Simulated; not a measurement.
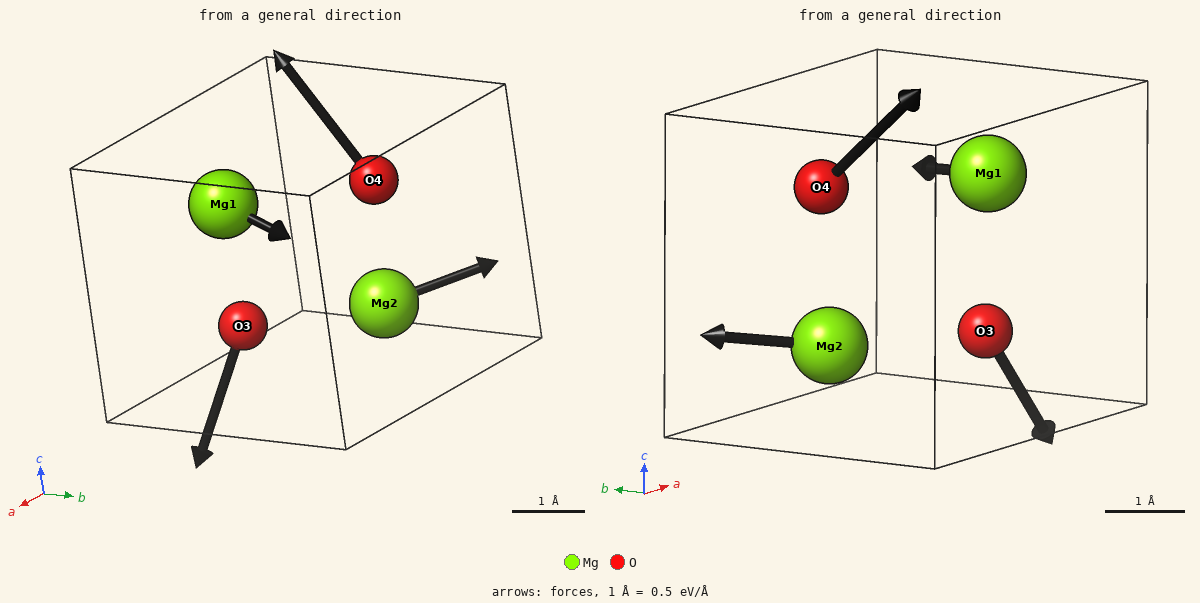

View from two general directions, drawn as a spheres-only model. The lines enclose the simulation cell; boundary atoms appear with their images. The arrows are the computed forces on the atoms.

System: MgO. Run with DFT PBE, scalar-relativistic, plane waves, PAW and these settings: plane-wave cutoff 420 eV, k-points on a 9×9×6 grid, Gaussian smearing of 0.02 eV, no spin polarisation.

Q: Would an optimiser stop at this geometry?

A: No. The atoms still feel forces of up to about 0.99 eV/Å, far above a usual threshold of 0.01 to 0.03 eV/Å.

Q: What is the average force on each element?

A: Mean magnitudes: about Mg 0.51 eV/Å, O 0.95 eV/Å.

Starting structure: a structure listed in the Materials Project. The cell was then strained or its atoms displaced on purpose. It went into a calculation with the program.

The PBE single point behind this (4 atoms in its input) took 29 s of wall time on one thread (processor not recorded). The program was a development build.
